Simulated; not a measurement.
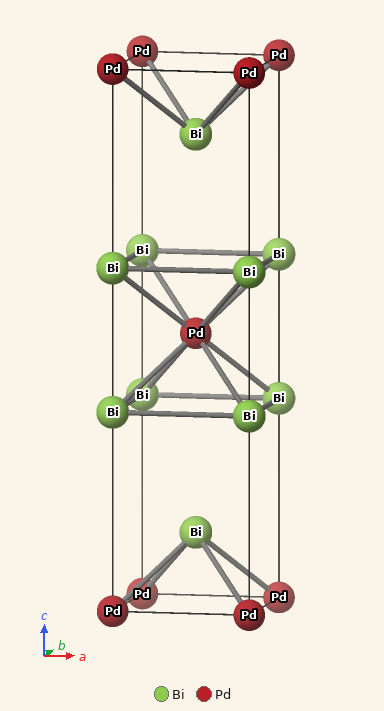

We look at a ball-and-stick model of the crystal slightly off an axis. Thin lines show the conventional unit cell, with boundary atoms drawn in all their periodic places. Cell: a = 3.38 Å, b = 3.38 Å, c = 13.23 Å, α = 90.00°, β = 90.00°, γ = 90.00°.

It goes back to a structure as deposited in the Crystallography Open Database. Earlier steps of the study, as a rule a relaxation of our own, may have changed the cell and positions, so they can lie some per cent off the listed ones. It was the input of a calculation with the program.

Give a description of the structure.

Chemical formula Bi$_{2}$Pd. Space group: I4/mmm (No. 139). Lattice: body-centred tetragonal. With Z = 2, the cell contains 4 Bi, 2 Pd. Neighbours within bonding distance: Bi 8 and Pd 8.

Electronic-structure method: DFT r2SCAN, scalar-relativistic, plane waves, PAW. Parameters: a kinetic-energy cutoff of 500 eV, k-points about 0.15 Å⁻¹ apart, Gaussian smearing of 0.1 eV, no spin polarisation.

Classify it as metallic or gapped, with the value.

A metal: bands cross the Fermi level.

List the Bader charges.

Bi +0.22 e; Pd -0.43 e.

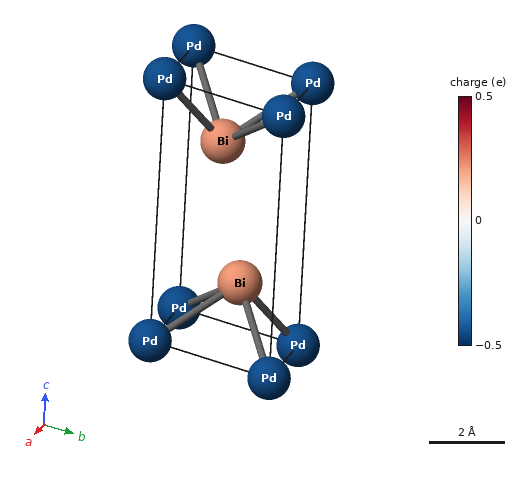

The atoms coloured by those charges. The run's cell of 3 atoms is drawn in a reduced setting, so axes and origin can differ from the first picture.

Is this an equilibrium geometry for the method given?

Yes. All forces vanish to within 0.01 eV/Å. The pressure is 0.0 GPa, close to zero.

The r2SCAN single point behind this (3 atoms in its input) took 9.1 min of wall time on one thread of Arm Neoverse V1, with a peak memory of 1.7 GiB. The command was `dft run input.yaml --threads 1 --pin off --max-ram 2560MiB --backend cpu --events-out ev --progress --plain --runs-dir out`. The host was shared, so the time is rough. The program was a development build.
